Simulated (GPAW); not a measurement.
# The K edge of Na: what the core hole does

Na (space group C2/m, No. 12), with a = 6.393 Å, b = 3.713 Å, c = 9.614 Å and β = 103.1°. The absorbing Na atom has 12 Na at 3.70 to 3.79 Å as nearest neighbours. The Na K edge was computed with LDA in GPAW, from dipole transitions into the empty bands. Each line is drawn as a Gaussian of 0.9 eV full width that widens to 3.5 eV at 25 eV.

Both curves are for the same site and scaled to the same mean over the first 18 eV, so a change of the whole doesn't show. Each counts energy from its own Fermi level.

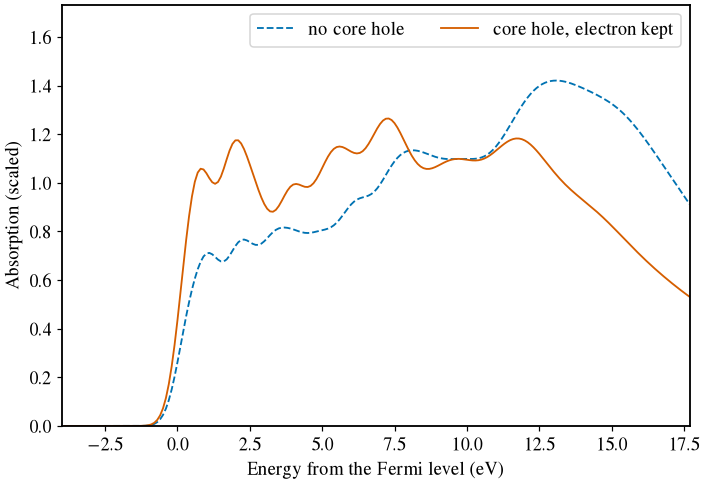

With the hole, the first 6 eV of the scaled curve hold 36 % more weight than without it. Point by point the curves differ by up to 36 % of the greatest height. A core hole attracts the excited electron and pulls the empty states of its atom down. Only 7.4 Å part a hole from its images, so a larger cell could change the shape somewhat. At the upper end the intensity may be too low, as the partial waves used there are incomplete. This is one of two inequivalent Na sites, and a measured spectrum would be the sum over all. This is not the usual form of Na, which has the space group Im3̄m.

Wall times of the underlying runs (GPAW, LDA, Na, cutoff 500 eV), all on 4 MPI ranks of Arm Neoverse V2, shared host:

| run | atoms | k-mesh | spectrum's k-mesh | empty bands | core hole | wall time |
| --- | --- | --- | --- | --- | --- | --- |
| SCF | 3 | 8×8×3 | – | – | – | 7.8 s |
| core-level spectrum | 3 | 11×11×4 | 10×10×4 | 69 | – | 90 s |
| core-level spectrum | 12 | 4×4×3 | 5×5×4 | 266 | XCH | 17 min |
